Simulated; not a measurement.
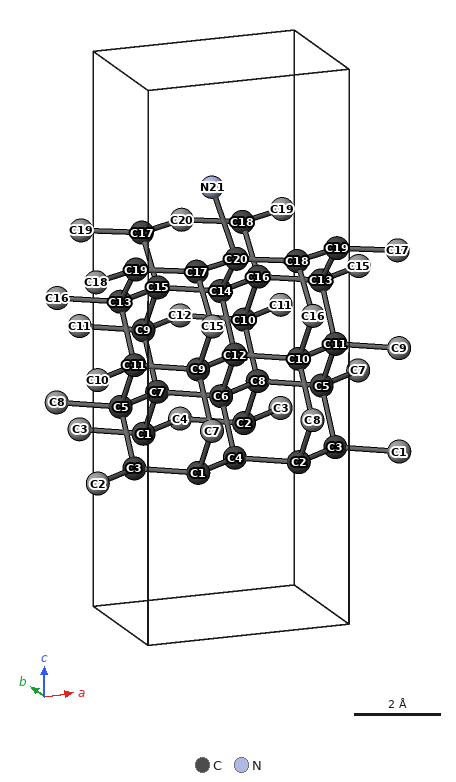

The input geometry (ball-and-stick view of the cell of the calculation, with the vacuum cut short, seen slightly off an axis; neighbours outside the cell are drawn fainter; atoms are numbered from 1 in the order of the input). An atom can appear more than once, as a periodic image.

## C₂₀N: geometry relaxation (part 1 of 3)

C₂₀N (slab, 21 atoms in the cell), computed with DFT PBE, scalar-relativistic, plane waves, PAW, PAW set soft_1, spin-polarised.

The structure derives from an entry of the Crystallography Open Database. The input holds or restrains some coordinates. Forces given for the steps count only the free coordinates. Figures and captions count atoms from 1; the log counts them from 0 in places.

**The program's output**
```
Engine: dft, x86_64-unknown-linux-gnu
Pseudopotentials: kind: paw
Pseudopotential: C, paw, valence charge 4, recommended cutoff 420 eV (normal), [file]
Pseudopotential: N, paw, valence charge 5, recommended cutoff 420 eV (normal), [file]
Functional definition: PBE
  parameter kappa = 0.804
  parameter beta = 0.06672455060314922
  exchange = pbe_x(kappa = kappa, mu = beta*pi^2/3)
  correlation = pbe_c(beta = beta)
Crystal: 21 atoms, lattice volume = 367.631 Å³
Basis set: ecut = 420 eV, 7175 PW (Γ), exchange–correlation on 72×48×288 points (8 copies of the dense FFT grid, shifted against one another)
Bands: 65, of which v1, the nominal top of the filled ones, is band 43 counted from 1 (42 counted from 0)
Symmetry: 1 space group operations
k-points: 21 of 40 (time reversal used)
Non-local potential: C, projectors of the file, l = 0: 2, l = 1: 2, l = 2: 1
Non-local potential: N, projectors of the file, l = 0: 2, l = 1: 2, l = 2: 1
PAW form: soft (Blöchl's): semilocal exchange-correlation on the pseudo side does not see the compensation charge
PAW one-centre angular grid: C, 110 points (default); XC on 64 Gauss nodes
PAW one-centre angular grid: N, 110 points (default); XC on 64 Gauss nodes
Initial density: superposition of atomic densities (neutral atoms: chi_scale 0, normalization atom)
Starting moments: Σ|m| = 3 μB on 1 of 21 sites
Initial wavefunctions: pseudopotential atomic-orbital guess
Functional: x = pbe(κ = 0.804, μ = 0.2195149727645171), c = pbe(β = 0.06672455060314922)
SCF iter   1: F=—  HF=-5388.498969 eV  |F-HF|=—  |Δ(HF+E_count)|=         —  Δρ=4.29e-2 (↑4.29e-2 ↓3.97e-2)  dr2=2.09e1  dr2_m=7.33e-1  M=1.560 μB ∫|m|=2.358 μB  β_m=0.30  ethr=3.10e-3  p=-0.000 e·Å  D=-9.72e-8 V/Å  ΔV_dip=0.00 eV  dr2_dipole=8.08e-1  V_vac-E_F(+/−)=8.19/8.19 eV  ⟨swp⟩=8.2  Hψ=15425  notcnv=0  defer=365
efield: sawtooth ramp at fractional position 0.8366 (placed from the atoms, in the widest stretch of the axis that holds none; the zero of the levels goes with the place), width 0.0400; the density the first Hamiltonian is built on has a dipole p = -0.000 e·Å; the dipole correction subtracts the counter field D = -9.72e-8 V/Å, which shifts the + side's vacuum level by +0.00 eV against the − side's; the planar-averaged density in the ramp window peaks in size at 9.0e-7 e/Å³
preconditioner: auto → LDOS  [metal: Δε(μ)=0.044 eV  Ē_g=15.546 eV  σ=0.050 eV  W_gap=0.43  n_scr=48 (ndim 8)  ℏωp=17.9 eV  f_vac=0.560  D(μ)=4.19/eV (n_scr^D=18)]
spin=Collinear: LDOS preconditioning applied to the charge; magnetization (m = ρ↑ − ρ↓) channel mixes plain (no charge-response kernel on spin).
SCF iter   2: F=—  HF=-5384.932215 eV  |F-HF|=—  |Δ(HF+E_count)|=    3.57e0  Δρ=2.89e-2 (↑2.89e-2 ↓2.65e-2)  dr2=9.09e0  dr2_m=4.41e-1  M=1.430 μB ∫|m|=2.408 μB  β_m=0.30  ethr=3.10e-3  p=-0.008 e·Å  D=-4.12e-3 V/Å  ΔV_dip=0.08 eV  dr2_dipole=3.70e-1  V_vac-E_F(+/−)=7.62/7.53 eV  ⟨swp⟩=2.8  Hψ=5049  notcnv=0  defer=709  κ⁻¹=1.0e0(r=1)
SCF iter   3: F=—  HF=-5382.745191 eV  |F-HF|=—  |Δ(HF+E_count)|=    2.19e0  Δρ=1.06e-2 (↑1.06e-2 ↓1.04e-2)  dr2=4.91e-1  dr2_m=2.68e-1  M=1.342 μB ∫|m|=2.412 μB  β_m=0.30  ethr=3.10e-3  p=-0.022 e·Å  D=-1.10e-2 V/Å  ΔV_dip=0.23 eV  dr2_dipole=3.30e-2  V_vac-E_F(+/−)=6.53/6.30 eV  ⟨swp⟩=3.0  Hψ=4283  notcnv=0  defer=709  κ⁻¹=8.2e-3(r=2)
SCF iter   4: F=—  HF=-5382.846888 eV  |F-HF|=—  |Δ(HF+E_count)|=   1.02e-1  Δρ=8.41e-3 (↑8.41e-3 ↓8.30e-3)  dr2=2.20e-1  dr2_m=1.89e-1  M=1.188 μB ∫|m|=2.516 μB  β_m=0.30  ethr=5.77e-4  p=-0.023 e·Å  D=-1.11e-2 V/Å  ΔV_dip=0.23 eV  dr2_dipole=7.98e-3  V_vac-E_F(+/−)=6.53/6.31 eV  ⟨swp⟩=3.0  Hψ=4974  notcnv=0  defer=713  κ⁻¹=5.6e-3(r=3)
SCF iter   5: F=—  HF=-5382.951388 eV  |F-HF|=—  |Δ(HF+E_count)|=   1.04e-1  Δρ=6.51e-3 (↑6.51e-3 ↓6.34e-3)  dr2=1.95e-2  dr2_m=1.35e-1  M=1.067 μB ∫|m|=2.640 μB  β_m=0.30  ethr=2.59e-4  p=-0.027 e·Å  D=-1.35e-2 V/Å  ΔV_dip=0.27 eV  dr2_dipole=1.93e-3  V_vac-E_F(+/−)=6.44/6.16 eV  ⟨swp⟩=2.9  Hψ=3836  notcnv=0  defer=713  κ⁻¹=2.0e-4(r=4)
SCF iter   6: F=—  HF=-5383.013852 eV  |F-HF|=—  |Δ(HF+E_count)|=   6.25e-2  Δρ=5.46e-3 (↑5.35e-3 ↓5.46e-3)  dr2=1.23e-2  dr2_m=9.75e-2  M=1.020 μB ∫|m|=2.776 μB  β_m=0.30  ethr=2.30e-5  p=-0.032 e·Å  D=-1.57e-2 V/Å  ΔV_dip=0.32 eV  dr2_dipole=5.37e-3  V_vac-E_F(+/−)=6.44/6.12 eV  ⟨swp⟩=2.3  Hψ=4029  notcnv=0  defer=712  κ⁻¹=1.3e-4(r=5)
SCF iter   7: F=—  HF=-5383.060419 eV  |F-HF|=—  |Δ(HF+E_count)|=   4.66e-2  Δρ=4.94e-3 (↑4.77e-3 ↓4.94e-3)  dr2=1.71e-2  dr2_m=7.89e-2  M=0.982 μB ∫|m|=2.950 μB  β_m=0.30  ethr=1.45e-5  p=-0.035 e·Å  D=-1.74e-2 V/Å  ΔV_dip=0.35 eV  dr2_dipole=8.76e-3  V_vac-E_F(+/−)=6.47/6.12 eV  ⟨swp⟩=2.3  Hψ=4119  notcnv=0  defer=712  κ⁻¹=1.4e-5(r=6)
SCF iter   8: F=—  HF=-5383.102727 eV  |F-HF|=—  |Δ(HF+E_count)|=   4.23e-2  Δρ=4.93e-3 (↑4.56e-3 ↓4.93e-3)  dr2=4.47e-2  dr2_m=7.47e-2  M=0.962 μB ∫|m|=3.160 μB  β_m=1.20  ethr=1.45e-5  p=-0.034 e·Å  D=-1.68e-2 V/Å  ΔV_dip=0.34 eV  dr2_dipole=2.30e-2  V_vac-E_F(+/−)=6.48/6.14 eV  ⟨swp⟩=2.3  Hψ=3733  notcnv=0  defer=712
Mixer restart at iter 8: flushing history
spin-set hold released at iteration 8 (site moments contracting): the magnetisation degrees of freedom join the quasi-Newton model from the next iteration; the mixer history was flushed
SCF iter   9: F=—  HF=-5383.259709 eV  |F-HF|=—  |Δ(HF+E_count)|=   1.57e-1  Δρ=4.46e-3 (↑4.21e-3 ↓4.46e-3)  dr2=6.59e-2  dr2_m=6.16e-2  M=0.990 μB ∫|m|=3.893 μB  β_m=0.65  ethr=1.45e-5  p=-0.040 e·Å  D=-1.98e-2 V/Å  ΔV_dip=0.40 eV  dr2_dipole=3.37e-2  V_vac-E_F(+/−)=6.45/6.04 eV  ⟨swp⟩=3.0  Hψ=5492  notcnv=0  defer=714
density mixer auto → msr1: a metal under ldos (density of states about μ 0.76 of a free-electron gas's, 48 screened modes)
SCF iter  10: F=—  HF=-5383.335040 eV  |F-HF|=—  |Δ(HF+E_count)|=   7.53e-2  Δρ=4.04e-3 (↑3.93e-3 ↓4.04e-3)  dr2=2.26e-2  dr2_m=5.30e-2  M=0.991 μB ∫|m|=4.195 μB  β_m=0.82  ethr=1.45e-5  p=-0.056 e·Å  D=-2.76e-2 V/Å  ΔV_dip=0.56 eV  dr2_dipole=1.06e-2  V_vac-E_F(+/−)=6.49/5.93 eV  ⟨swp⟩=2.2  Hψ=4478  notcnv=0  defer=722
SCF iter  11: F=—  HF=-5383.515202 eV  |F-HF|=—  |Δ(HF+E_count)|=   1.80e-1  Δρ=1.17e-3 (↑1.17e-3 ↓9.01e-4)  dr2=1.84e-2  dr2_m=2.15e-3  M=0.997 μB ∫|m|=5.242 μB  β_m=0.84  ethr=1.45e-5  p=-0.085 e·Å  D=-4.16e-2 V/Å  ΔV_dip=0.85 eV  dr2_dipole=7.54e-3  V_vac-E_F(+/−)=6.48/5.63 eV  ⟨swp⟩=4.0  Hψ=6297  notcnv=0  defer=719
SCF iter  12: F=—  HF=-5383.514200 eV  |F-HF|=—  |Δ(HF+E_count)|=   1.00e-3  Δρ=7.59e-4 (↑6.69e-4 ↓7.59e-4)  dr2=3.87e-3  dr2_m=1.34e-3  M=0.999 μB ∫|m|=5.366 μB  β_m=0.85  ethr=1.45e-5  p=-0.105 e·Å  D=-5.16e-2 V/Å  ΔV_dip=1.05 eV  dr2_dipole=1.32e-4  V_vac-E_F(+/−)=6.50/5.45 eV  ⟨swp⟩=2.1  Hψ=4622  notcnv=0  defer=748
SCF iter  13: F=—  HF=-5383.516355 eV  |F-HF|=—  |Δ(HF+E_count)|=   2.15e-3  Δρ=5.02e-4 (↑5.02e-4 ↓3.92e-4)  dr2=2.33e-3  dr2_m=4.14e-4  M=0.999 μB ∫|m|=5.310 μB  β_m=0.81  ethr=4.55e-6  p=-0.101 e·Å  D=-4.98e-2 V/Å  ΔV_dip=1.01 eV  dr2_dipole=6.73e-6  V_vac-E_F(+/−)=6.49/5.48 eV  ⟨swp⟩=2.8  Hψ=4253  notcnv=0  defer=748
SCF iter  14: F=—  HF=-5383.516654 eV  |F-HF|=—  |Δ(HF+E_count)|=   2.99e-4  Δρ=2.79e-4 (↑2.62e-4 ↓2.79e-4)  dr2=3.90e-4  dr2_m=2.12e-4  M=0.999 μB ∫|m|=5.332 μB  β_m=0.90  ethr=2.75e-6  p=-0.101 e·Å  D=-4.98e-2 V/Å  ΔV_dip=1.02 eV  dr2_dipole=5.96e-6  V_vac-E_F(+/−)=6.50/5.48 eV  ⟨swp⟩=2.6  Hψ=3853  notcnv=0  defer=748
SCF iter  15: F=—  HF=-5383.516999 eV  |F-HF|=—  |Δ(HF+E_count)|=   3.45e-4  Δρ=2.18e-4 (↑2.18e-4 ↓1.50e-4)  dr2=3.73e-4  dr2_m=9.09e-5  M=0.999 μB ∫|m|=5.349 μB  β_m=0.92  ethr=4.58e-7  p=-0.102 e·Å  D=-5.02e-2 V/Å  ΔV_dip=1.02 eV  dr2_dipole=2.14e-5  V_vac-E_F(+/−)=6.49/5.47 eV  ⟨swp⟩=3.3  Hψ=4445  notcnv=0  defer=748
SCF iter  16: F=—  HF=-5383.517208 eV  |F-HF|=—  |Δ(HF+E_count)|=   2.09e-4  Δρ=9.09e-5 (↑9.09e-5 ↓8.08e-5)  dr2=1.32e-4  dr2_m=1.51e-5  M=1.000 μB ∫|m|=5.375 μB  β_m=0.79  ethr=4.39e-7  p=-0.101 e·Å  D=-4.99e-2 V/Å  ΔV_dip=1.02 eV  dr2_dipole=1.65e-5  V_vac-E_F(+/−)=6.49/5.47 eV  ⟨swp⟩=2.6  Hψ=3780  notcnv=0  defer=748
SCF iter  17: F=-5383.517220 eV  HF=-5383.517225 eV  |F-HF|=5.24e-6  |Δ(HF+E_count)|=   1.73e-5  Δρ=2.44e-5 (↑2.44e-5 ↓2.44e-5)  dr2=7.52e-6  dr2_m=1.06e-6  M=1.000 μB ∫|m|=5.392 μB  ethr=1.84e-8  p=-0.101 e·Å  D=-4.97e-2 V/Å  ΔV_dip=1.01 eV  dr2_dipole=5.21e-7  V_vac-E_F(+/−)=6.48/5.47 eV  ⟨swp⟩=37.5  Hψ=42369  notcnv=0
SCF 1 converged in 17 iterations: F = -5383.517220 eV  dr2 = 7.52e-6
  greatest PAW one-centre occupation: 0.859 electrons in one spin orbital (limit 2), on the N atom at site 20 (counted from 0), in its partial waves of l = 0
relax step   1: F+E_penalty+E_count = -5383.51721976 eV  Δ(F+E_penalty+E_count) = +0.000e0 eV  max|allowed force component| = 2.741e0 eV/Å  Δτ_max = 0.0000 Å  (17 SCF iters, dr2 threshold 1.56e-5 eV, accepted)
Initial density: handed on by an earlier stage of this run
Starting moments: Σ|m| = 3 μB on 1 of 21 sites; this step starts from the density that it was given
Initial wavefunctions: those handed on with the density
iter 1 solved again at ethr=1.78e-4 eV; its pass at ethr=3.10e-3 eV (dr2=1.51e-1 eV) is discarded
SCF iter   1: F=—  HF=-5383.661569 eV  |F-HF|=—  |Δ(HF+E_count)|=         —  Δρ=8.17e-3 (↑6.80e-3 ↓8.17e-3)  dr2=1.54e-1  dr2_m=1.46e-1  M=0.975 μB ∫|m|=5.265 μB  β_m=1.20  ethr=1.78e-4  p=-0.101 e·Å  D=-4.97e-2 V/Å  ΔV_dip=1.01 eV  dr2_dipole=1.04e-2  V_vac-E_F(+/−)=6.55/5.53 eV  ⟨swp⟩=2.0  Hψ=9672  notcnv=0  defer=743
efield: sawtooth ramp at fractional position 0.8366 (handed on by an earlier solve), width 0.0400; the density the first Hamiltonian is built on has a dipole p = -0.101 e·Å; the dipole correction subtracts the counter field D = -4.97e-2 V/Å, which shifts the + side's vacuum level by +1.01 eV against the − side's; the planar-averaged density in the ramp window peaks in size at 1.2e-6 e/Å³
preconditioner: auto → Resta (q_TF=auto, 2.137 Å⁻¹)  ε∞=2.4  [insulator: Δε(μ)=0.239 eV  Ē_g=15.120 eV  σ=0.050 eV  W_gap=0.50  n_scr=48 (ndim 8)  ℏωp=17.9 eV  f_vac=0.571  D(μ)=0.71/eV (n_scr^D=2)  ε∞_Penn≈2.4  vacuum switching on, ρ_ref=1.7e-2 e/Å³]
spin=Collinear: Resta preconditioning applied to the charge; magnetization (m = ρ↑ − ρ↓) channel mixes plain (no charge-response kernel on spin).
SCF iter   2: F=—  HF=-5383.873497 eV  |F-HF|=—  |Δ(HF+E_count)|=   2.12e-1  Δρ=2.30e-3 (↑2.28e-3 ↓2.30e-3)  dr2=4.36e-2  dr2_m=3.49e-3  M=0.995 μB ∫|m|=5.226 μB  β_m=1.20  ethr=1.78e-4  p=-0.130 e·Å  D=-6.41e-2 V/Å  ΔV_dip=1.31 eV  dr2_dipole=1.21e-2  V_vac-E_F(+/−)=6.70/5.40 eV  ⟨swp⟩=3.0  Hψ=4513  notcnv=0  defer=743  κ⁻¹=1.0e0(r=1)
density mixer auto → broyden: gapped, with many states about μ (density of states about μ 0.45 of a free-electron gas's, 48 screened modes)
SCF iter   3: F=—  HF=-5383.873621 eV  |F-HF|=—  |Δ(HF+E_count)|=   1.23e-4  Δρ=1.60e-3 (↑1.48e-3 ↓1.60e-3)  dr2=1.30e-2  dr2_m=1.61e-4  M=0.989 μB ∫|m|=5.213 μB  β_m=1.20  ethr=5.13e-5  p=-0.107 e·Å  D=-5.25e-2 V/Å  ΔV_dip=1.07 eV  dr2_dipole=8.36e-4  V_vac-E_F(+/−)=6.58/5.51 eV  ⟨swp⟩=1.5  Hψ=3614  notcnv=0  defer=750  κ⁻¹=6.3e-2(r=2)
SCF iter   4: F=—  HF=-5383.873069 eV  |F-HF|=—  |Δ(HF+E_count)|=   5.51e-4  Δρ=1.07e-3 (↑1.03e-3 ↓1.07e-3)  dr2=4.81e-3  dr2_m=2.69e-5  M=0.990 μB ∫|m|=5.203 μB  β_m=1.20  ethr=1.53e-5  p=-0.111 e·Å  D=-5.49e-2 V/Å  ΔV_dip=1.12 eV  dr2_dipole=2.09e-4  V_vac-E_F(+/−)=6.58/5.46 eV  ⟨swp⟩=1.8  Hψ=2664  notcnv=0  defer=750  κ⁻¹=5.2e-3(r=3)
SCF iter   5: F=—  HF=-5383.873574 eV  |F-HF|=—  |Δ(HF+E_count)|=   5.05e-4  Δρ=2.83e-4 (↑2.70e-4 ↓2.83e-4)  dr2=3.48e-4  dr2_m=2.20e-5  M=0.987 μB ∫|m|=5.182 μB  β_m=1.20  ethr=5.66e-6  p=-0.106 e·Å  D=-5.21e-2 V/Å  ΔV_dip=1.06 eV  dr2_dipole=3.23e-6  V_vac-E_F(+/−)=6.54/5.47 eV  ⟨swp⟩=2.1  Hψ=3549  notcnv=0  defer=750  κ⁻¹=7.4e-4(r=4)
SCF iter   6: F=—  HF=-5383.873777 eV  |F-HF|=—  |Δ(HF+E_count)|=   2.03e-4  Δρ=1.49e-4 (↑1.49e-4 ↓1.48e-4)  dr2=1.06e-4  dr2_m=1.76e-6  M=0.987 μB ∫|m|=5.177 μB  β_m=1.20  ethr=4.09e-7  p=-0.106 e·Å  D=-5.22e-2 V/Å  ΔV_dip=1.06 eV  dr2_dipole=2.40e-6  V_vac-E_F(+/−)=6.54/5.48 eV  ⟨swp⟩=2.0  Hψ=3682  notcnv=0  defer=750  κ⁻¹=2.2e-4(r=5)
SCF iter   7: F=-5383.873879 eV  HF=-5383.873856 eV  |F-HF|=2.29e-5  |Δ(HF+E_count)|=   7.88e-5  Δρ=7.26e-5 (↑7.26e-5 ↓7.21e-5)  dr2=3.13e-5  dr2_m=4.02e-7  M=0.987 μB ∫|m|=5.173 μB  ethr=1.18e-7  p=-0.106 e·Å  D=-5.24e-2 V/Å  ΔV_dip=1.07 eV  dr2_dipole=5.45e-7  V_vac-E_F(+/−)=6.54/5.48 eV  ⟨swp⟩=25.7  Hψ=34219  notcnv=0
SCF 2 converged in 7 iterations: F = -5383.873879 eV  dr2 = 3.13e-5
[... from here on the iterations of each SCF are left out, up to the last one ...]
relax step   2: F+E_penalty+E_count = -5383.87387894 eV  Δ(F+E_penalty+E_count) = -3.567e-1 eV  max|allowed force component| = 2.041e0 eV/Å  Δτ_max = 0.1457 Å  (7 SCF iters, dr2 threshold 1.00e-4 eV, accepted)
efield: sawtooth ramp at fractional position 0.8366 (handed on by an earlier solve), width 0.0400; the density the first Hamiltonian is built on has a dipole p = -0.106 e·Å; the dipole correction subtracts the counter field D = -5.24e-2 V/Å, which shifts the + side's vacuum level by +1.07 eV against the − side's; the planar-averaged density in the ramp window peaks in size at 5.6e-7 e/Å³
preconditioner: auto → LDOS  [metal: Δε(μ)=0.019 eV  Ē_g=15.246 eV  σ=0.050 eV  W_gap=0.21  n_scr=48 (ndim 8)  ℏωp=17.9 eV  f_vac=0.576  D(μ)=1.00/eV (n_scr^D=4)]
spin=Collinear: LDOS preconditioning applied to the charge; magnetization (m = ρ↑ − ρ↓) channel mixes plain (no charge-response kernel on spin).
density mixer auto → msr1: a metal under ldos (density of states about μ 0.50 of a free-electron gas's, 48 screened modes)
SCF 3 converged in 9 iterations: F = -5384.076854 eV  dr2 = 4.75e-6
relax step   3: F+E_penalty+E_count = -5384.07685383 eV  Δ(F+E_penalty+E_count) = -2.030e-1 eV  max|allowed force component| = 3.495e-1 eV/Å  Δτ_max = 0.1950 Å  (9 SCF iters, dr2 threshold 1.00e-4 eV, accepted)
efield: sawtooth ramp at fractional position 0.8366 (handed on by an earlier solve), width 0.0400; the density the first Hamiltonian is built on has a dipole p = -0.113 e·Å; the dipole correction subtracts the counter field D = -5.58e-2 V/Å, which shifts the + side's vacuum level by +1.14 eV against the − side's; the planar-averaged density in the ramp window peaks in size at 8.0e-7 e/Å³
preconditioner: auto → LDOS  [metal: Δε(μ)=0.037 eV  Ē_g=15.210 eV  σ=0.050 eV  W_gap=0.38  n_scr=48 (ndim 8)  ℏωp=17.9 eV  f_vac=0.576  D(μ)=0.69/eV (n_scr^D=2)]
spin=Collinear: LDOS preconditioning applied to the charge; magnetization (m = ρ↑ − ρ↓) channel mixes plain (no charge-response kernel on spin).
density mixer auto → msr1: a metal under ldos (density of states about μ 0.49 of a free-electron gas's, 48 screened modes)
SCF 4 converged in 7 iterations: F = -5384.080005 eV  dr2 = 3.73e-7
relax step   4: F+E_penalty+E_count = -5384.08000485 eV  Δ(F+E_penalty+E_count) = -3.151e-3 eV  max|allowed force component| = 6.712e-2 eV/Å  Δτ_max = 0.0229 Å  (7 SCF iters, dr2 threshold 7.64e-6 eV, accepted)
```

Run time: the PBE relaxation behind this (21 atoms in its input) took 2.3 min of wall time on 2 threads of AMD EPYC 9R45 (Zen 5), with a peak memory of 1.2 GiB. The command was `dft run input.yaml --threads 2 --pin off --max-ram 6144MiB --backend cpu --events-out ev --progress --plain --runs-dir out`. The host was shared with other jobs. The program was a development build.
